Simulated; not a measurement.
**Optical spectrum of Zn3PIr (model structure), level by level**

Settings are changed, step by step, from a base run on Zn3PIr (model structure). The cell was made here by substitution or stacking, whether or not such a phase is known. It was built so: All Mn replaced by Zn and N replaced by P in the Pm-3m structure of Mn3IrN.

Program: an electronic-structure code. Level of theory: DFT, PBE, plane-wave PAW, default files, scalar-relativistic, independent-particle optical response without local fields. Results are calculated unless marked as measured.

## 1. Set-up

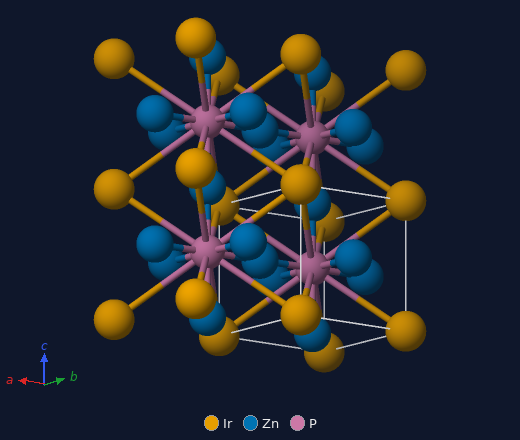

The starting structure, seen from a free direction (iridium orange, zinc blue, phosphorus pink). 2×1×2 cells are drawn. Some periodic images of atoms are drawn too.

## 2. Relaxation

Spectra hang on bond lengths, so the cell is first brought to its minimum.

This step: DFT, PBE, plane-wave PAW, default files, scalar-relativistic, relaxation.

input.yaml

```yaml
crystal:
  lattice:
    - [3.82901669, 0.0, 0.0]
    - [0.0, 3.82901669, 0.0]
    - [0.0, 0.0, 3.82901669]
  atoms:
    - { symbol: Ir, position: [0.0, 0.0, 0.0] }
    - { symbol: Zn, position: [0.5, 0.5, 0.0] }
    - { symbol: Zn, position: [0.5, 0.0, 0.5] }
    - { symbol: Zn, position: [0.0, 0.5, 0.5] }
    - { symbol: P, position: [0.5, 0.5, 0.5] }
kpoints:
  mp_grid: { grid: [6, 6, 6] }
scf:
  occupations: { method: fermi_dirac, width: 0.05 }
hamiltonian:
  xc: pbe
  pseudopotentials: { kind: paw }
output:
  forces: true
  stress: true
relax:
  f_tol: 0.02
  max_steps: 50
  cell: {}
```

Command:

```console
dft run input.yaml --threads 2 --pin off --max-ram 5120MiB --backend cpu --events-out ev --progress --plain --runs-dir out
```

Numbers of over 12 decimals in the logs are rounded to 6 here.

Output:

```text
Engine: dft, aarch64-unknown-linux-gnu
Pseudopotentials: kind: paw
Pseudopotential: Ir, paw, valence charge 17, recommended cutoff 420 eV (normal), Ir.paw
Pseudopotential: Zn, paw, valence charge 12, recommended cutoff 420 eV (normal), Zn.paw
Pseudopotential: P, paw, valence charge 5, recommended cutoff 420 eV (normal), P.paw
Functional definition: PBE
  parameter kappa = 0.804
[...]
F+E_penalty+E_count = -22644.26598072 eV   max|allowed force component| = 1.742e-29 eV/Å   (the final SCF, on the basis selected at the relaxed cell)
  cell:  # Å, volume = 89.2044 Å³
    - [4.468160, 0, 0]
    - [0, 4.468160, 0]
    - [0, 0, 4.468160]
  atoms:
    - { symbol: Ir, position: [0, 0, 0] }
    - { symbol: Zn, position: [0.5, 0.5, 0] }
    - { symbol: Zn, position: [0.5, 0, 0.5] }
    - { symbol: Zn, position: [0, 0.5, 0.5] }
    - { symbol: P, position: [0.5, 0.5, 0.5] }
[key lines of the parts left out:]
SCF converged after 7 iterations
Free energy (F): -22644.265981 eV
Fermi energy:    10.326040 eV
P = ⅓ Tr σ = -0.0169 GPa (-0.169 kbar)
```

Run time: 13 s. Hardware: 2 threads of Arm Neoverse V2, shared host; peak memory 0.4 GiB; 25 s of CPU time.

Relaxation path:

```
step  energy less that of the first step (eV)  largest force component (eV/Å)  pressure (GPa)  volume (Å³)
   1                                   0.0000                          0.0000          109.44        56.14
   2                                  -4.2200                          0.0000           53.85        64.76
   3                                  -6.3553                          0.0000           21.02        74.36
   4                                  -6.9473                          0.0000            4.64        82.14
   5                                  -6.9826                          0.0000           -0.69        85.29
   6                                  -6.9839                          0.0000           -0.01        84.87
  7*                                  -7.2151                          0.0000            4.39        84.87
   8                                  -7.2625                          0.0000            1.50        87.59
   9                                  -7.2687                          0.0000            0.02        89.20
 10*                                  -7.2714                          0.0000           -0.02        89.20
```

Relaxation steps marked * repeat the geometry before them on a plane-wave basis chosen anew for their cell, so energy and pressure can jump there.

Forces are held to the 48 operations that the run works with; a distortion that breaks them can't arise in this run.

```
     cell as run  before  after   change
           a (Å)   3.829  4.468  +16.7 %
           b (Å)   3.829  4.468  +16.7 %
           c (Å)   3.829  4.468  +16.7 %
volume (Å³/atom)   11.23  17.84  +58.9 %
```

The relaxed structure:

```xyz
5
Lattice="4.4682 0.0000 0.0000 0.0000 4.4682 0.0000 0.0000 0.0000 4.4682" Properties=species:S:1:pos:R:3 pbc="T T T"
Ir    0.0000    0.0000    0.0000
Zn    2.2341    2.2341    0.0000
Zn    2.2341    0.0000    2.2341
Zn    0.0000    2.2341    2.2341
P     2.2341    2.2341    2.2341
```

The relaxation ends with a pressure of -0.02 GPa.

## 3. Spectrum

The spectrum is a sum over vertical transitions between filled and empty bands at the fixed density, so many empty bands are needed.

This step: DFT, PBE, plane-wave PAW, default files, scalar-relativistic, independent-particle optical response without local fields.

input.yaml

```yaml
crystal:
  lattice:
    - [4.468159742, 0.0, 0.0]
    - [0.0, 4.468159742, 0.0]
    - [0.0, 0.0, 4.468159742]
  atoms:
    - { symbol: Ir, position: [0.0, 0.0, 0.0] }
    - { symbol: Zn, position: [0.5, 0.5, 0.0] }
    - { symbol: Zn, position: [0.5, 0.0, 0.5] }
    - { symbol: Zn, position: [0.0, 0.5, 0.5] }
    - { symbol: P, position: [0.5, 0.5, 0.5] }
kpoints:
  mp_grid: { grid: [7, 7, 7] }
scf:
  occupations: { method: fermi_dirac, width: 0.1 }
hamiltonian:
  xc: pbe
  pseudopotentials: { kind: paw }
output:
  optics:
    e_range: [0, 25]
    de: 0.05
    sigma: 0.1
    drude_damping: 0.1
    nscf_kmesh: { grid: [8, 8, 8] }
    bands: auto
```

Output:

```text
[...]
Crystal: 5 atoms, lattice volume = 89.204 Å³
Basis set: ecut = 420 eV, 1743 PW (Γ)
Bands: 35, of which v1, the nominal top of the filled ones, is band 29 counted from 1 (28 counted from 0)
[...]
k-points: 20 of 343
[...]
SCF 1 converged in 11 iterations: F = -22644.286252 eV  dr2 = 1.62e-12
[...]
SCF converged after 11 iterations
Free energy (F): -22644.286252 eV
[...]
Fermi energy:    10.369086 eV
[...]
(head of the table of spectra)
# intraband_term = drude
# n_periodic_directions = 3
# eps1_interband_at_0(xx yy zz xy xz yz) = 200.744107 200.744107 200.744107 0.000000 0.000000 0.000000
# eps1_interband_at_0_completed(xx yy zz) = 200.781974 200.781974 200.781974
# k_sum = mesh_cells
# eps2_relative_error = 0.0030
# drude_weight_relative_error = 0.0116
# eps1_interband_at_0_relative_error = 0.0098
# f_sum_interband_n_eff(xx yy zz) = 38.176176 38.176176 38.176176
# f_sum_interband_n_eff_momentum_only(xx yy zz) = 26.246133 26.246133 26.246133
# fermi_ev = 10.359015
# fermi_mp_grid = 8 8 8
# fermi_mp_shift = 0 0 0
# occupation_method = fermi_dirac
# smearing_width_ev = 1e-1
# drude_damping_ev = 1e-1
# drude_plasma_energy_squared_ev2(xx yy zz xy xz yz) = 7.153816 7.153816 7.153816 0.000000 0.000000 0.000000
# drude_plasma_energy_ev(xx yy zz) = 2.674662 2.674662 2.674662
# f_sum_intraband_n_eff(xx yy zz) = 0.462817 0.462817 0.462817
# f_sum_n_eff(xx yy zz) = 38.638993 38.638993 38.638993 of n_electrons = 58.000000
```

Run time: 99 s. Hardware: 2 threads; peak memory 1.3 GiB.

This step gave:

```
main peak of the optical conductivity above 1 eV, first axis : 1.387 eV
centre of weight of the strongest loss peak in the window    : 15.99 eV
Drude plasma energy, first axis                              : 2.675 eV
bands summed                                                 : 137
spectra valid up to                                          : 55.0510 eV
program's estimate of the k-sum error in Im epsilon          : 0.3 %
electrons in the f-sum                                       : 38.64
```

The Im ε, any direction has structure finer than the step of the table below, so its rows give means over 2 eV, whole bins alone (the curve runs from 0.3 to 25 eV). Peaks (eV: height): 1.4: 59.8.

Table of Im ε, any direction by photon energy; means over each step:

```
photon energy (eV)  Im ε, any direction
                 2                 36.2
                 4                 8.12
                 6                 3.97
                 8                 2.47
                10                 1.65
                12                 1.04
                14                 1.01
                16                0.612
                18                0.519
                20                0.577
                22                0.536
                24                0.403
```

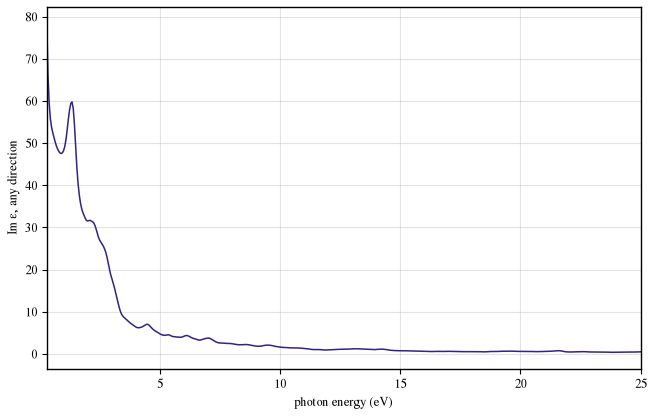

Im ε, any direction against photon energy.

## 4. Strain, x +2.0 %

Deforming the cell changes overlaps and with them gaps and oscillator strengths.

Changes to input.yaml since step 3:

```diff
@@ -2,3 +2,3 @@
   lattice:
-    - [4.468159742, 0.0, 0.0]
+    - [4.5575229368, 0.0, 0.0]
     - [0.0, 4.468159742, 0.0]
```

Output:

```text
[...]
Crystal: 5 atoms, lattice volume = 90.988 Å³
Basis set: ecut = 420 eV, 1783 PW (Γ)
Bands: 35, of which v1, the nominal top of the filled ones, is band 29 counted from 1 (28 counted from 0)
[...]
k-points: 40 of 343
[...]
SCF 1 converged in 12 iterations: F = -22644.271978 eV  dr2 = 4.42e-12
[...]
SCF converged after 12 iterations
Free energy (F): -22644.271978 eV
[...]
Fermi energy:    10.071799 eV
[...]
(head of the table of spectra)
# intraband_term = drude
# n_periodic_directions = 3
[...]
# eps1_interband_at_0_completed(xx yy zz) = 223.114470 206.867010 206.867010
# k_sum = mesh_cells
# eps2_relative_error = 0.0009
# drude_weight_relative_error = 0.0028
# eps1_interband_at_0_relative_error = 0.0071
# f_sum_interband_n_eff(xx yy zz) = 37.921317 37.942525 37.942525
# f_sum_interband_n_eff_momentum_only(xx yy zz) = 26.170722 26.184562 26.184562
# fermi_ev = 10.062684
# fermi_mp_grid = 8 8 8
# fermi_mp_shift = 0 0 0
# occupation_method = fermi_dirac
# smearing_width_ev = 1e-1
# drude_damping_ev = 1e-1
[...]
# drude_plasma_energy_ev(xx yy zz) = 2.665506 2.681329 2.681329
# f_sum_intraband_n_eff(xx yy zz) = 0.468847 0.474430 0.474430
# f_sum_n_eff(xx yy zz) = 38.390164 38.416955 38.416955 of n_electrons = 58.000000
```

Elapsed: 12 min, on 2 threads; peak memory 2.1 GiB; 18 min of CPU time.

Read-outs, printed or worked out from the files:

```
main peak of the optical conductivity above 1 eV, first axis : 1.352 eV
centre of weight of the strongest loss peak in the window    : 15.74 eV
Drude plasma energy, first axis                              : 2.666 eV
spectra valid up to                                          : 54.2408 eV
program's estimate of the k-sum error in Im epsilon          : 0.09 %
electrons in the f-sum                                       : 38.39
```

The atoms keep their fractional positions in the strained cell; they aren't relaxed.

The conductivity's main peak above 1 eV goes from 1.39 to 1.35 eV, the Drude plasma energy along the first axis stays at 2.67 eV and the centre of weight of the strongest loss peak goes from 16.0 to 15.7 eV, at 7.2 times the base run's time.

## 5. Volume, -2 %

How does the response follow a deformation of the cell?

Changes to input.yaml since step 4:

```diff
@@ -2,5 +2,5 @@
   lattice:
-    - [4.5575229368, 0.0, 0.0]
-    - [0.0, 4.468159742, 0.0]
-    - [0.0, 0.0, 4.468159742]
+    - [4.4381711891, 0.0, 0.0]
+    - [0.0, 4.4381711891, 0.0]
+    - [0.0, 0.0, 4.4381711891]
   atoms:
```

Output:

```text
[...]
Crystal: 5 atoms, lattice volume = 87.420 Å³
Basis set: ecut = 420 eV, 1743 PW (Γ)
Bands: 35, of which v1, the nominal top of the filled ones, is band 29 counted from 1 (28 counted from 0)
[...]
k-points: 20 of 343
[...]
SCF 1 converged in 11 iterations: F = -22644.275802 eV  dr2 = 1.58e-12
[...]
SCF converged after 11 iterations
Free energy (F): -22644.275802 eV
[...]
Fermi energy:    10.678016 eV
[...]
(head of the table of spectra)
# intraband_term = drude
# n_periodic_directions = 3
[...]
# eps1_interband_at_0_completed(xx yy zz) = 200.805705 200.805705 200.805705
# k_sum = mesh_cells
# eps2_relative_error = 0.0029
# drude_weight_relative_error = 0.0122
# eps1_interband_at_0_relative_error = 0.0095
# f_sum_interband_n_eff(xx yy zz) = 38.430663 38.430663 38.430663
# f_sum_interband_n_eff_momentum_only(xx yy zz) = 26.325274 26.325274 26.325274
# fermi_ev = 10.668412
# fermi_mp_grid = 8 8 8
# fermi_mp_shift = 0 0 0
# occupation_method = fermi_dirac
# smearing_width_ev = 1e-1
# drude_damping_ev = 1e-1
[...]
# drude_plasma_energy_ev(xx yy zz) = 2.656212 2.656212 2.656212
# f_sum_intraband_n_eff(xx yy zz) = 0.447325 0.447325 0.447325
# f_sum_n_eff(xx yy zz) = 38.877988 38.877988 38.877988 of n_electrons = 58.000000
```

It took 90 s on 2 threads; peak memory 1.3 GiB.

Numbers from this step:

| Quantity | Value |
| --- | --- |
| main peak of the optical conductivity above 1 eV, first axis | 1.421 eV |
| centre of weight of the strongest loss peak in the window | 16.23 eV |
| Drude plasma energy, first axis | 2.656 eV |
| spectra valid up to | 55.7011 eV |
| program's estimate of the k-sum error in Im epsilon | 0.29 % |
| electrons in the f-sum | 38.88 |

The atoms keep their fractional positions in the strained cell; they aren't relaxed.

The Im ε has structure finer than the step of the table below, so its rows give means over 1 eV, whole bins alone (the curve runs from 0.3 to 25 eV). Peaks (eV: height): base run 1.4: 59.8; volume, -2 % 1.4: 58.8.

The runs together. The Im ε by photon energy; means over each step:

```
photon energy (eV)  base run  volume, -2 %
                 1      52.1          51.5
                 2      33.3          34.1
                 3      18.0          18.8
                 4      6.98          6.98
                 5      5.11          5.31
                 6      3.99          4.04
                 7      3.29          3.39
                 8      2.35          2.45
                 9      1.98          2.03
                10      1.66          1.75
                11      1.24          1.30
                12     0.979         0.979
                13      1.14          1.15
                14      1.05          1.08
                15     0.749         0.798
                16     0.584         0.611
                17     0.560         0.579
                18     0.502         0.520
                19     0.562         0.539
                20     0.588         0.606
                21     0.572         0.563
                22     0.530         0.575
                23     0.443         0.459
                24     0.386         0.392
```

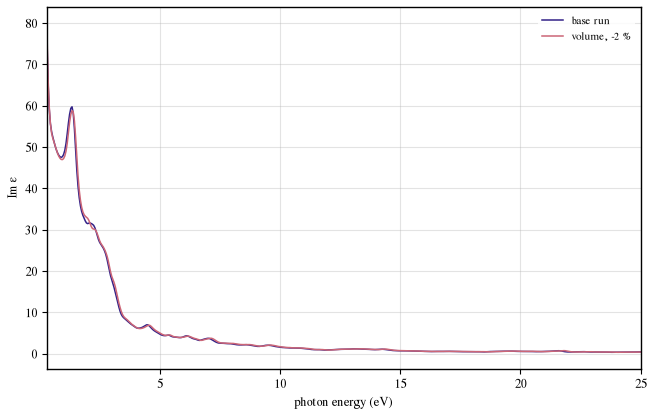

Im ε, plotted against photon energy.

The conductivity's main peak above 1 eV goes from 1.39 to 1.42 eV, the Drude plasma energy along the first axis goes from 2.67 to 2.66 eV and the centre of weight of the strongest loss peak goes from 16.0 to 16.2 eV, at about the same cost.

## 6. Functional LDA

The cell stays as it is, so only the potential changes with the functional.

This step: DFT, LDA, plane-wave PAW, default files, scalar-relativistic, independent-particle optical response without local fields.

Changes to input.yaml since step 5:

```diff
@@ -2,5 +2,5 @@
   lattice:
-    - [4.4381711891, 0.0, 0.0]
-    - [0.0, 4.4381711891, 0.0]
-    - [0.0, 0.0, 4.4381711891]
+    - [4.468159742, 0.0, 0.0]
+    - [0.0, 4.468159742, 0.0]
+    - [0.0, 0.0, 4.468159742]
   atoms:
@@ -16,3 +16,3 @@
 hamiltonian:
-  xc: pbe
+  xc: lda
   pseudopotentials: { kind: paw }
```

Output:

```text
[...]
Crystal: 5 atoms, lattice volume = 89.204 Å³
Basis set: ecut = 420 eV, 1743 PW (Γ)
Bands: 35, of which v1, the nominal top of the filled ones, is band 29 counted from 1 (28 counted from 0)
[...]
k-points: 20 of 343
[...]
SCF 1 converged in 11 iterations: F = -22123.627219 eV  dr2 = 7.40e-12
[...]
SCF converged after 11 iterations
Free energy (F): -22123.627219 eV
[...]
Fermi energy:    9.981406 eV
[...]
(head of the table of spectra)
# intraband_term = drude
# n_periodic_directions = 3
[...]
# eps1_interband_at_0_completed(xx yy zz) = 217.046281 217.046281 217.046281
# k_sum = mesh_cells
# eps2_relative_error = 0.0031
# drude_weight_relative_error = 0.0125
# eps1_interband_at_0_relative_error = 0.0094
# f_sum_interband_n_eff(xx yy zz) = 38.274154 38.274154 38.274154
# f_sum_interband_n_eff_momentum_only(xx yy zz) = 26.278828 26.278828 26.278828
# fermi_ev = 9.969086
# fermi_mp_grid = 8 8 8
# fermi_mp_shift = 0 0 0
# occupation_method = fermi_dirac
# smearing_width_ev = 1e-1
# drude_damping_ev = 1e-1
[...]
# drude_plasma_energy_ev(xx yy zz) = 2.826099 2.826099 2.826099
# f_sum_intraband_n_eff(xx yy zz) = 0.516709 0.516709 0.516709
# f_sum_n_eff(xx yy zz) = 38.790863 38.790863 38.790863 of n_electrons = 58.000000
```

Run time: 92 s. Hardware: 2 threads; peak memory 1.3 GiB; 3 min of CPU time.

Read-outs, printed or worked out from the files:

| Quantity | Value |
| --- | --- |
| main peak of the optical conductivity above 1 eV, first axis | 1.388 eV |
| centre of weight of the strongest loss peak in the window | 15.78 eV |
| Drude plasma energy, first axis | 2.826 eV |
| spectra valid up to | 55.0752 eV |
| program's estimate of the k-sum error in Im epsilon | 0.31 % |
| electrons in the f-sum | 38.79 |

[end of part 1 of 2]

[Logs are printed without paths, hosts, clocks, repeated set-up lines and the standing remarks that a program may print on its own settings, such as how far it seeks lower states.]

[Hosts, paths, dates, database ids (printed as entryN), source tags and the programs' standing remarks are cut or masked in the printed files.]
